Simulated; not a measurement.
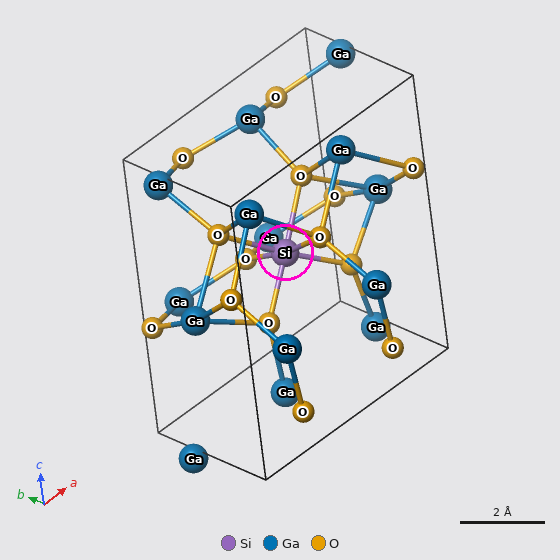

Structure drawing (ball-and-stick), viewed slightly off an axis. One supercell is outlined, and atoms on its boundary appear in each equivalent place. The host is Ga2O3, in a cell of 20 sites, and the cell is neutral. A ring marks the defect's site.

What imperfection does the supercell contain?

Answer. Silicon on a gallium site (a substitutional impurity). It is bonded to six O in a distorted octahedral arrangement at about 1.8 to 1.9 Å.

Setup: DFT PBE, scalar-relativistic, plane waves, PAW; a plane-wave cutoff of 420 eV, k-mesh 2×2×2, Gaussian smearing of 0.01 eV, collinear spins.

Is a magnetic moment found?

Answer. No net moment in this solution; with an odd number of electrons that comes from partly filled bands.

The atoms were relaxed in the host's cell with DFT PBE, scalar-relativistic, plane waves, PAW.

Cost: the PBE relaxation behind this (20 atoms in its input) took 1.9 min of wall time on 4 threads of AMD EPYC (Zen 3), with a peak memory of 0.83 GiB. The machine was shared, so the time is rough. The program was a development build.
